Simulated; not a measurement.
# ZrPbO3: a test of stability by relaxation, part 3 of 3

This session takes ZrPbO3 and sets out to disturb the structure and relax it again.

DFT r2SCAN, scalar-relativistic, plane waves, PAW.

## 7. The disturbed cell, one point

File input.yaml:

```yaml
crystal:
  lattice:
    - [4.1595502795, 0.0, 0.0]
    - [0.0, 4.1595502795, 0.0]
    - [0.0, 0.0, 4.1595502795]
  atoms:
    - { symbol: Zr, position: [0.0180597753, 0.0110248285, 0.0166733048] }
    - { symbol: Pb, position: [0.5174972334, 0.5206694045, 0.5093469198] }
    - { symbol: O, position: [0.4998466169, -0.0394625842, 0.0187546612] }
    - { symbol: O, position: [-0.0186852722, 0.0425426332, 0.4763392573] }
    - { symbol: O, position: [-0.0167183535, 0.465225718, -0.0211141431] }
basis:
  ecutwfc: 500
kpoints:
  mp_grid: { grid: [6, 6, 6] }
hamiltonian:
  xc: r2scan
scf:
  occupations: { method: gaussian, width: 0.05 }
output:
  forces: true
  stress: true
  eigenvalues: true
```

Command:

```console
$ dft run input.yaml --threads 2 --pin off --max-ram 5120MiB --backend cpu --events-out ev --progress --plain --runs-dir out
```

The log of the run, cut to the lines that bear on the results:

```text
Warning: RAYON_NUM_THREADS=2 ignored (pool sized by the plan → 2); use --threads N
[...]
Pseudopotentials: kind: paw
Pseudopotential: Zr, paw, valence charge 12, recommended cutoff 500 eV (meta_gga), Zr.paw
Pseudopotential: Pb, paw, valence charge 14, recommended cutoff 500 eV (meta_gga), Pb.paw
Pseudopotential: O, paw, valence charge 6, recommended cutoff 500 eV (meta_gga), O.paw
Functional definition: r2SCAN
[...]
Crystal: 5 atoms, lattice volume = 71.968 Å³
[...]
  atom   2  Pb     0.48167668     0.00216599     0.14695457
  atom   3  O      0.30084949    -0.45639372    -0.45880867
  atom   4  O     -0.11878326    -0.75494153     2.36945332
  atom   5  O     -0.09649221     3.16397908    -0.43429148
[...]
--- Stress (GPa, compression-positive) ---
        1.642975      -0.341155      -0.254396
       -0.341156       6.230923       0.043818
       -0.254394       0.043816       5.736974
  P = ⅓ Tr σ = 4.5370 GPa (45.370 kbar)
--- Band table (eV; the first three rows and the last of 112) ---
[... band rows left out ...]
[...]
```

It took 21 s on 2 threads of Oxide Virtual Turin-like (Zen 5), shared host; peak memory 0.63 GiB.

## 8. Relaxation of the disturbed structure

Changes to input.yaml since step 7:

```diff
@@ -23 +23,6 @@
   eigenvalues: true
+relax:
+  adjacent_minimum: "off"
+  f_tol: 0.01
+  max_steps: 80
+  cell: { stress_tol: 0.1 }
```

Command:

```console
$ dft run input.yaml --threads 2 --pin off --max-ram 5120MiB --backend cpu --events-out ev --progress --plain --runs-dir out
```

The log of the run:

```text
Warning: RAYON_NUM_THREADS=2 ignored (pool sized by the plan → 2); use --threads N
[... 11 set-up lines as earlier in the session ...]
Crystal: 5 atoms, lattice volume = 71.968 Å³
Basis set: ecut = 500 eV, 1839 PW (Γ), exchange–correlation on 128×128×128 points (64 copies of the dense FFT grid, shifted against one another)
Bands: 27, of which v1, the nominal top of the filled ones, is band 22 counted from 1 (21 counted from 0)
[... 2 set-up lines as earlier in the session ...]
k-points: 112 of 216 (time reversal used)
[... 13 set-up lines as earlier in the session ...]
SCF iter   1: F=—  HF=-17826.614641 eV  |F-HF|=—  |Δ(HF+E_count)|=         —  Δρ=1.17e-2  dr2=1.12e-1  dr2_τ=2.49e-1  ethr=1.77e-3  ⟨swp⟩=6.5  Hψ=13376  notcnv=0
preconditioner: auto → Resta (q_TF=auto, 2.513 Å⁻¹)  ε∞=3.8  [insulator: Δε(μ)=3.001 eV  Ē_g=16.833 eV  σ=0.050 eV  W_gap=1.00  n_scr=18 (ndim 8)  ℏωp=28.4 eV  f_vac=0.000  D(μ)=0.00/eV (n_scr^D=0)  ε∞_Penn≈3.8]
SCF iter   2: F=—  HF=-17826.676183 eV  |F-HF|=—  |Δ(HF+E_count)|=   6.15e-2  Δρ=5.56e-3  dr2=9.28e-3  dr2_τ=4.09e-3  ethr=2.55e-4  ⟨swp⟩=2.2  Hψ=6352  notcnv=0  defer=112
SCF iter   3: F=—  HF=-17826.675583 eV  |F-HF|=—  |Δ(HF+E_count)|=   5.99e-4  Δρ=2.27e-3  dr2=2.41e-3  dr2_τ=2.19e-4  ethr=2.11e-5  ⟨swp⟩=2.9  Hψ=4932  notcnv=0  defer=112
SCF iter   4: F=—  HF=-17826.675365 eV  |F-HF|=—  |Δ(HF+E_count)|=   2.18e-4  Δρ=4.56e-4  dr2=8.97e-5  dr2_τ=1.35e-5  ethr=5.47e-6  ⟨swp⟩=2.6  Hψ=5362  notcnv=0  defer=112
SCF iter   5: F=—  HF=-17826.675392 eV  |F-HF|=—  |Δ(HF+E_count)|=   2.66e-5  Δρ=1.17e-4  dr2=9.44e-6  dr2_τ=1.05e-6  ethr=2.04e-7  ⟨swp⟩=2.2  Hψ=4591  notcnv=0  defer=112
SCF iter   6: F=—  HF=-17826.675393 eV  |F-HF|=—  |Δ(HF+E_count)|=   1.32e-6  Δρ=7.68e-5  dr2=3.45e-6  dr2_τ=4.96e-7  ethr=2.14e-8  ⟨swp⟩=2.0  Hψ=4820  notcnv=0  defer=112
SCF iter   7: F=—  HF=-17826.675392 eV  |F-HF|=—  |Δ(HF+E_count)|=   4.47e-7  Δρ=1.68e-5  dr2=2.09e-7  dr2_τ=1.52e-8  ethr=7.85e-9  ⟨swp⟩=2.0  Hψ=4605  notcnv=0  defer=112
SCF iter   8: F=-17826.675392 eV  HF=-17826.675392 eV  |F-HF|=1.67e-9  |Δ(HF+E_count)|=   2.12e-9  Δρ=2.49e-6  dr2=3.20e-9  dr2_τ=2.41e-10  ethr=2.27e-10  ⟨swp⟩=9.2  Hψ=11885  notcnv=0
SCF 1 converged in 8 iterations: F = -17826.675392 eV  dr2 = 3.20e-9
relax step   1: F+E_penalty+E_count = -17826.67539242 eV  Δ(F+E_penalty+E_count) = +0.000e0 eV  max|allowed force component| = 3.164e0 eV/Å  Δτ_max = 0.0000 Å  P = +4.537 GPa  Ω = 71.968 Å³  (8 SCF iters, dr2 threshold 1.00e-7 eV, accepted)
Crystal: 5 atoms, lattice volume = 72.079 Å³
Basis set: ecut = 500 eV, 1837 PW (Γ), exchange–correlation on 128×128×128 points (64 copies of the dense FFT grid, shifted against one another)
[... 2 set-up lines as earlier in the session ...]
iter 1 solved again at ethr=5.02e-4 eV; its pass at ethr=3.10e-3 eV (dr2=2.21e-1 eV) is discarded
SCF iter   1: F=—  HF=-17826.455030 eV  |F-HF|=—  |Δ(HF+E_count)|=         —  Δρ=2.22e-2  dr2=2.23e-1  dr2_τ=4.28e0  ethr=5.02e-4  ⟨swp⟩=1.1  Hψ=21599  notcnv=0
preconditioner: auto → Resta (q_TF=auto, 2.513 Å⁻¹)  ε∞=3.9  [insulator: Δε(μ)=2.566 eV  Ē_g=16.719 eV  σ=0.050 eV  W_gap=1.00  n_scr=18 (ndim 8)  ℏωp=28.3 eV  f_vac=0.002  D(μ)=0.00/eV (n_scr^D=0)  ε∞_Penn≈3.9]
SCF iter   2: F=—  HF=-17827.102204 eV  |F-HF|=—  |Δ(HF+E_count)|=   6.47e-1  Δρ=1.11e-2  dr2=5.02e-2  dr2_τ=6.59e-3  ethr=5.02e-4  ⟨swp⟩=3.1  Hψ=6422  notcnv=0
SCF iter   3: F=—  HF=-17827.104653 eV  |F-HF|=—  |Δ(HF+E_count)|=   2.45e-3  Δρ=4.81e-3  dr2=1.07e-2  dr2_τ=1.25e-3  ethr=1.14e-4  ⟨swp⟩=2.9  Hψ=5570  notcnv=0  defer=4
SCF iter   4: F=—  HF=-17827.106626 eV  |F-HF|=—  |Δ(HF+E_count)|=   1.97e-3  Δρ=1.62e-3  dr2=1.59e-3  dr2_τ=2.88e-4  ethr=2.43e-5  ⟨swp⟩=2.1  Hψ=5952  notcnv=0  defer=44
SCF iter   5: F=—  HF=-17827.106616 eV  |F-HF|=—  |Δ(HF+E_count)|=   9.41e-6  Δρ=5.82e-4  dr2=1.95e-4  dr2_τ=1.94e-5  ethr=3.60e-6  ⟨swp⟩=2.0  Hψ=4904  notcnv=0  defer=44
SCF iter   6: F=—  HF=-17827.106662 eV  |F-HF|=—  |Δ(HF+E_count)|=   4.59e-5  Δρ=1.98e-4  dr2=2.31e-5  dr2_τ=2.88e-6  ethr=4.43e-7  ⟨swp⟩=2.3  Hψ=5082  notcnv=0  defer=44
SCF iter   7: F=—  HF=-17827.106663 eV  |F-HF|=—  |Δ(HF+E_count)|=   1.06e-6  Δρ=9.61e-5  dr2=5.55e-6  dr2_τ=7.55e-7  ethr=5.24e-8  ⟨swp⟩=2.0  Hψ=4782  notcnv=0  defer=44
SCF iter   8: F=-17827.106663 eV  HF=-17827.106663 eV  |F-HF|=7.22e-8  |Δ(HF+E_count)|=   1.67e-7  Δρ=2.33e-5  dr2=3.65e-7  dr2_τ=1.26e-8  ethr=1.14e-9  ⟨swp⟩=6.6  Hψ=15986  notcnv=0
SCF 2 converged in 8 iterations: F = -17827.106663 eV  dr2 = 3.65e-7
relax step   2: F+E_penalty+E_count = -17827.10666294 eV  Δ(F+E_penalty+E_count) = -4.313e-1 eV  max|allowed force component| = 1.205e0 eV/Å  Δτ_max = 0.1954 Å  P = +1.191 GPa  Ω = 72.079 Å³  energy of the carried Pulay correction = -4.955e-5 eV  (8 SCF iters, dr2 threshold 5.00e-7 eV, accepted)
Crystal: 5 atoms, lattice volume = 73.304 Å³
Basis set: ecut = 500 eV, 1867 PW (Γ), exchange–correlation on 128×128×128 points (64 copies of the dense FFT grid, shifted against one another)
iter 1 solved again at ethr=1.97e-4 eV; its pass at ethr=3.10e-3 eV (dr2=8.65e-2 eV) is discarded
SCF iter   1: F=—  HF=-17826.644701 eV  |F-HF|=—  |Δ(HF+E_count)|=         —  Δρ=1.19e-2  dr2=8.66e-2  dr2_τ=1.70e0  ethr=1.97e-4  ⟨swp⟩=1.5  Hψ=20470  notcnv=0
preconditioner: auto → Resta (q_TF=auto, 2.506 Å⁻¹)  ε∞=3.8  [insulator: Δε(μ)=3.071 eV  Ē_g=16.760 eV  σ=0.050 eV  W_gap=1.00  n_scr=18 (ndim 8)  ℏωp=28.1 eV  f_vac=0.007  D(μ)=0.00/eV (n_scr^D=0)  ε∞_Penn≈3.8]
SCF iter   2: F=—  HF=-17827.323356 eV  |F-HF|=—  |Δ(HF+E_count)|=   6.79e-1  Δρ=6.04e-3  dr2=2.73e-2  dr2_τ=1.30e-3  ethr=1.97e-4  ⟨swp⟩=3.1  Hψ=6918  notcnv=0  defer=1
SCF iter   3: F=—  HF=-17827.320632 eV  |F-HF|=—  |Δ(HF+E_count)|=   2.72e-3  Δρ=3.15e-3  dr2=7.04e-3  dr2_τ=4.05e-4  ethr=6.21e-5  ⟨swp⟩=2.9  Hψ=5078  notcnv=0  defer=2
SCF iter   4: F=—  HF=-17827.321484 eV  |F-HF|=—  |Δ(HF+E_count)|=   8.52e-4  Δρ=1.32e-3  dr2=1.08e-3  dr2_τ=1.75e-4  ethr=1.60e-5  ⟨swp⟩=2.0  Hψ=5284  notcnv=0  defer=4
SCF iter   5: F=—  HF=-17827.321359 eV  |F-HF|=—  |Δ(HF+E_count)|=   1.25e-4  Δρ=4.70e-4  dr2=1.16e-4  dr2_τ=1.82e-5  ethr=2.45e-6  ⟨swp⟩=2.0  Hψ=4968  notcnv=0  defer=4
SCF iter   6: F=—  HF=-17827.321379 eV  |F-HF|=—  |Δ(HF+E_count)|=   1.94e-5  Δρ=1.19e-4  dr2=7.98e-6  dr2_τ=5.76e-7  ethr=2.64e-7  ⟨swp⟩=2.2  Hψ=4558  notcnv=0  defer=12
SCF iter   7: F=—  HF=-17827.321383 eV  |F-HF|=—  |Δ(HF+E_count)|=   4.23e-6  Δρ=8.18e-5  dr2=3.98e-6  dr2_τ=5.37e-7  ethr=1.81e-8  ⟨swp⟩=2.0  Hψ=4931  notcnv=0  defer=12
SCF iter   8: F=-17827.321383 eV  HF=-17827.321383 eV  |F-HF|=3.25e-8  |Δ(HF+E_count)|=   5.79e-7  Δρ=1.08e-5  dr2=7.04e-8  dr2_τ=5.40e-9  ethr=1.14e-9  ⟨swp⟩=4.9  Hψ=13971  notcnv=0
SCF 3 converged in 8 iterations: F = -17827.321383 eV  dr2 = 7.04e-8
relax step   3: F+E_penalty+E_count = -17827.32138261 eV  Δ(F+E_penalty+E_count) = -2.147e-1 eV  max|allowed force component| = 4.561e-1 eV/Å  Δτ_max = 0.2000 Å  P = -0.383 GPa  Ω = 73.304 Å³  energy of the carried Pulay correction = -5.885e-4 eV  (8 SCF iters, dr2 threshold 5.00e-7 eV, accepted)
[... 13 lines left out ...]
relax step   4: F+E_penalty+E_count = -17827.38718780 eV  Δ(F+E_penalty+E_count) = -6.581e-2 eV  max|allowed force component| = 6.265e-2 eV/Å  Δτ_max = 0.1071 Å  P = +0.749 GPa  Ω = 73.367 Å³  energy of the carried Pulay correction = -6.164e-4 eV  (8 SCF iters, dr2 threshold 5.00e-7 eV, accepted)
[... 11 lines left out ...]
relax step   5: F+E_penalty+E_count = -17827.38853098 eV  Δ(F+E_penalty+E_count) = -1.343e-3 eV  max|allowed force component| = 3.232e-2 eV/Å  Δτ_max = 0.0138 Å  P = -0.417 GPa  Ω = 73.871 Å³  energy of the carried Pulay correction = -8.352e-4 eV  (6 SCF iters, dr2 threshold 5.00e-7 eV, accepted)
[... 10 lines left out ...]
relax step   6: F+E_penalty+E_count = -17827.38930695 eV  Δ(F+E_penalty+E_count) = -7.760e-4 eV  max|allowed force component| = 2.048e-3 eV/Å  Δτ_max = 0.0066 Å  P = +0.009 GPa  Ω = 73.692 Å³  energy of the carried Pulay correction = -7.576e-4 eV  (5 SCF iters, dr2 threshold 5.00e-7 eV, accepted)
[... 1 set-up line as earlier in the session ...]
iter 1 solved again at ethr=6.06e-8 eV; its pass at ethr=3.10e-3 eV (dr2=2.67e-5 eV) is discarded
SCF iter   1: F=—  HF=-17827.389974 eV  |F-HF|=—  |Δ(HF+E_count)|=         —  Δρ=1.36e-4  dr2=7.98e-7  dr2_τ=2.21e-6  ethr=6.06e-8  ⟨swp⟩=3.9  Hψ=22916  notcnv=0
preconditioner: auto → Resta (q_TF=auto, 2.504 Å⁻¹)  ε∞=3.8  [insulator: Δε(μ)=3.576 eV  Ē_g=16.773 eV  σ=0.050 eV  W_gap=1.00  n_scr=18 (ndim 8)  ℏωp=28.0 eV  f_vac=0.006  D(μ)=0.00/eV (n_scr^D=0)  ε∞_Penn≈3.8]
SCF iter   2: F=—  HF=-17827.390027 eV  |F-HF|=—  |Δ(HF+E_count)|=   5.34e-5  Δρ=6.92e-5  dr2=2.42e-7  dr2_τ=1.40e-6  ethr=1.81e-9  ⟨swp⟩=2.0  Hψ=4729  notcnv=0
SCF iter   3: F=—  HF=-17827.390040 eV  |F-HF|=—  |Δ(HF+E_count)|=   1.30e-5  Δρ=1.50e-5  dr2=9.52e-8  dr2_τ=3.45e-8  ethr=5.50e-10  ⟨swp⟩=2.0  Hψ=5082  notcnv=0
SCF iter   4: F=—  HF=-17827.390040 eV  |F-HF|=—  |Δ(HF+E_count)|=   1.22e-7  Δρ=3.60e-6  dr2=4.19e-9  dr2_τ=3.05e-9  ethr=2.16e-10  ⟨swp⟩=2.0  Hψ=4668  notcnv=0
SCF iter   5: F=—  HF=-17827.390040 eV  |F-HF|=—  |Δ(HF+E_count)|=   2.86e-8  Δρ=1.54e-6  dr2=1.42e-9  dr2_τ=2.17e-10  ethr=9.52e-12  ⟨swp⟩=2.0  Hψ=5040  notcnv=0
SCF iter   6: F=-17827.390040 eV  HF=-17827.390040 eV  |F-HF|=3.64e-12  |Δ(HF+E_count)|=  1.56e-10  Δρ=5.11e-7  dr2=1.45e-10  dr2_τ=2.59e-11  ethr=1.00e-12  ⟨swp⟩=4.3  Hψ=14055  notcnv=0
SCF 7 converged in 6 iterations: F = -17827.390040 eV  dr2 = 1.45e-10
relax step   7: F+E_penalty+E_count = -17827.39004015 eV  Δ(F+E_penalty+E_count) = -7.332e-4 eV  max|allowed force component| = 2.087e-3 eV/Å  Δτ_max = 0.0000 Å  P = +0.008 GPa  Ω = 73.692 Å³  stress off target by 1.57e-2 GPa  SCF on the basis re-selected at this cell (its energy is not comparable with the rows above)  (6 SCF iters)
basis re-selected at this cell: Δ(F+E_penalty+E_count) = -7.332e-4 eV, ΔP = -0.000 GPa vs the last step (what re-selecting the basis moved, of the pressure what is left beyond the Pulay correction that the steps carried, after the strain that the cell walked since its last selection, with what the two solves' SCF thresholds leave and, on support functions, any second-order correction that the steps lacked; it is no measure of the basis error at this ecutwfc). This SCF's stress stands 1.57e-2 GPa from its target on what of the cell is left free (relax.cell.stress_tol is 1.00e-1 GPa) and its largest allowed force component is 2.09e-3 eV/Å (relax.f_tol is 1.00e-2 eV/Å): within both
SCF converged after 6 iterations
Free energy (F): -17827.390040 eV
Harris-Foulkes:  -17827.390040 eV  (|F-HF|=3.64e-12)
Internal energy: -17827.390040 eV  (E = F + TS)
E sigma→0 (E₀):  -17827.390040 eV
Fermi energy:    10.694545 eV
--- Per-component energies (eV) ---
  E_band       = -175.135534
  E_kinetic    = 1150.293820
  E_local      = -2680.465223  (includes V_loc(G=0)·N_el)
  E_nonlocal   = 568.234698
  E_hartree    = 974.277472
  E_xc         = -587.557594
  E_vxc        = -677.456613  (∫ρ·V_xc dr)
  E_paw        = -13880.148612  (= ΣΔE_a)
  E_vpaw       = -527.770220  (= ΣTr[D̂ρ^β])
  E_aug_tail   = 0.003047  (compensation charges beyond the density's cutoff)
  E_vtau       = 43.470132  (kinetic-family band-sum trace: ∫τ·v_τ [+ j·A + Jᵃ·Aᵃ] dr)
  E_ewald      = -3372.732586
  E_core_change = 0.704938  (= ΣΔE_core)
  E_smearing   = -0.000000  (= −TS)
  E_closure    = -0.000000  (closes the sum)
  Σ components = -17827.390040   (vs F -17827.390040, Δ=0.00e0)
--- Forces (eV/Å), atoms counted from 1 ---
  atom   1  Zr    -0.00208326    -0.00073631    -0.00185252
  atom   2  Pb     0.00095160     0.00041856     0.00032872
  atom   3  O      0.00084610     0.00014505     0.00048672
  atom   4  O      0.00040105    -0.00007061     0.00045812
  atom   5  O     -0.00009687     0.00026327     0.00059711
  max |Σ_I F_I| component: 2.00e-5 eV/Å
--- Stress (GPa, compression-positive) ---
        0.011784      -0.000573      -0.004746
       -0.000573       0.013793      -0.004952
       -0.004746      -0.004952      -0.000120
  P = ⅓ Tr σ = 0.0085 GPa (0.085 kbar)
--- Band table (eV; the first three rows and the last of 112) ---
  k-point 0: bands = ["-39.9694", "-17.4121", "-17.4119", "-17.3924", "-9.1908", "-8.6145", "-8.6122", "-6.8558", "-6.8557", "-6.7736", "-6.6083", "-6.6080", "3.0228", "6.1997", "6.2423", "6.2431", "7.4800", "7.4809", "7.6185", "7.8224", "8.0099", "8.0121", "13.2634", "13.2668", "13.7097", "15.3968", "15.4004"]
  k-point 1: bands = ["-39.9685", "-17.4768", "-17.4105", "-17.3939", "-9.0918", "-8.6154", "-8.4777", "-6.8593", "-6.8499", "-6.7717", "-6.6022", "-6.5986", "2.7690", "6.0814", "6.2276", "6.2343", "7.3661", "7.4234", "7.5964", "7.6602", "7.9627", "8.0614", "13.2920", "13.6687", "13.7631", "14.6949", "15.5676"]
  k-point 2: bands = ["-39.9669", "-17.6058", "-17.4078", "-17.3913", "-8.9646", "-8.6175", "-8.1311", "-6.8642", "-6.8369", "-6.7655", "-6.5929", "-6.5718", "2.3539", "5.4264", "6.1119", "6.1894", "7.1576", "7.1680", "7.4711", "7.7042", "8.0997", "8.4171", "13.1962", "13.4731", "14.2564", "14.3980", "15.9333"]
  k-point 111: bands = ["-39.9594", "-17.6542", "-17.6539", "-17.6393", "-7.9973", "-7.9963", "-7.9852", "-6.7892", "-6.7891", "-6.6151", "-6.3457", "-6.3455", "2.2744", "4.4824", "4.4841", "5.0431", "5.0452", "5.0551", "6.0667", "8.5023", "8.5029", "8.7444", "15.3823", "15.5078", "15.5085", "16.0055", "16.0062"]
--- Relaxed structure (6 steps of the walk, 6 accepted, 1 SCFs on fresh bases) ---
  F+E_penalty+E_count = -17827.39004015 eV   max|allowed force component| = 2.087e-3 eV/Å   (the final SCF, on the basis selected at the relaxed cell)
  cell:  # Å, volume = 73.6919 Å³
    - [4.192449327321018, 0.020427745949767637, 0.020686005961676183]
    - [0.020427745949767637, 4.192210593558922, 0.020708817884382662]
    - [0.020686005961676183, 0.020708817884382662, 4.193146743905764]
  atoms:
    - { symbol: Zr, position: [0.010806351335170975, 0.010760522799317943, 0.010873899081962457] }
    - { symbol: Pb, position: [0.5642097943401757, 0.5642042121396756, 0.5643727971395331] }
    - { symbol: O, position: [0.49237342133602163, -0.03369198893629981, -0.03377874786745647] }
    - { symbol: O, position: [-0.03371288027498152, -0.03365373320962813, 0.4923422344869537] }
    - { symbol: O, position: [-0.03367668683638717, 0.49238098720693413, -0.033810182840993144] }
```

Wall time 2.6 min (2 threads of Oxide Virtual Turin-like (Zen 5), shared host); peak memory 0.67 GiB.

Step by step:

```csv
step,energy from step 1 (eV/cell),largest force component (eV/Å),pressure (GPa),volume (Å³)
1,0.0000,3.1640,4.54,71.97
2,-0.4313,1.2046,1.19,72.08
3,-0.6460,0.4561,-0.38,73.30
4,-0.7118,0.0626,0.75,73.37
5,-0.7131,0.0323,-0.42,73.87
6,-0.7139,0.0020,0.01,73.69
7,-0.7146,0.0021,0.01,73.69
```

Step 1 is the start. Step 7 repeats the geometry before it on a plane-wave basis chosen anew for that cell, so its energy need not be comparable with the rows above.

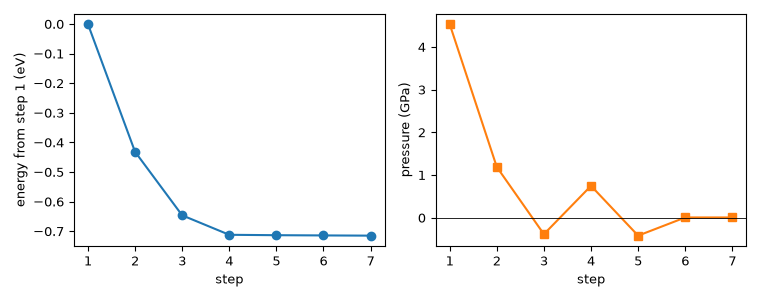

Energy and pressure along the relaxation.

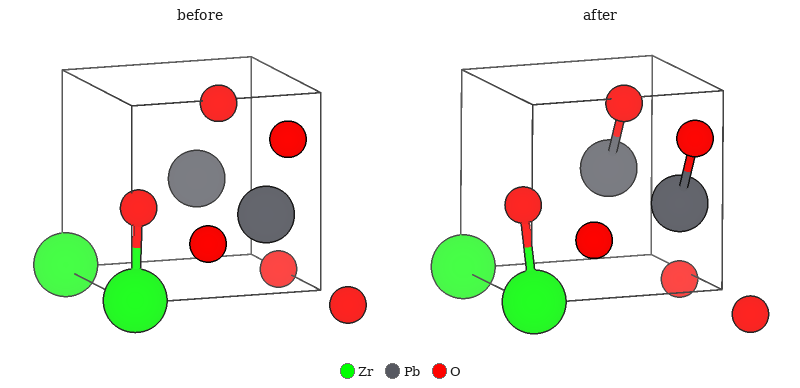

Before and after, at one scale.

|  | before | after | change |
| --- | --- | --- | --- |
| a (Å) | 4.160 | 4.193 | +0.8 % |
| b (Å) | 4.160 | 4.192 | +0.8 % |
| c (Å) | 4.160 | 4.193 | +0.8 % |
| α (°) | 90.00 | 89.43 | -0.6 % |
| β (°) | 90.00 | 89.43 | -0.6 % |
| γ (°) | 90.00 | 89.44 | -0.6 % |
| volume (Å³/atom) | 14.39 | 14.74 | +2.4 % |
| shortest distance (Å) | 1.901 | 2.033 | +6.9 % |
| space group (0.01 Å) | P1 | R3m | changed |

## 9. Results

What follows sums up all 3 parts. Changes of volume or cell count from the first structure of part 1.

| quantity | value |
| --- | --- |
| cost of the disturbance (test of stability by relaxation, step 3) | 121.2 meV/atom |
| end of the relaxation, from the reference (test of stability by relaxation, step 3) | -57.4 meV/atom |
| final space group (test of stability by relaxation, step 3) | R3m (tolerance 0.05 Å; reference Pm-3m) |
| volume change (test of stability by relaxation, step 3) | +2.40 % |
| cost of the disturbance (test of stability by relaxation, step 6) | 85.6 meV/atom |
| end of the relaxation, from the reference (test of stability by relaxation, step 6) | -57.4 meV/atom |
| final space group (test of stability by relaxation, step 6) | R3m (tolerance 0.05 Å; reference Pm-3m) |
| volume change (test of stability by relaxation, step 6) | +2.40 % |

**Reading.** Test of stability by relaxation, step 3: it ends 57.4 meV/atom below the reference in R3m: the more symmetric structure was not the lowest nearby. Test of stability by relaxation, step 6: it ends 57.4 meV/atom below the reference in R3m: the more symmetric structure was not the lowest nearby. These runs have no spin-orbit coupling; with Pb it would split and shift bands.
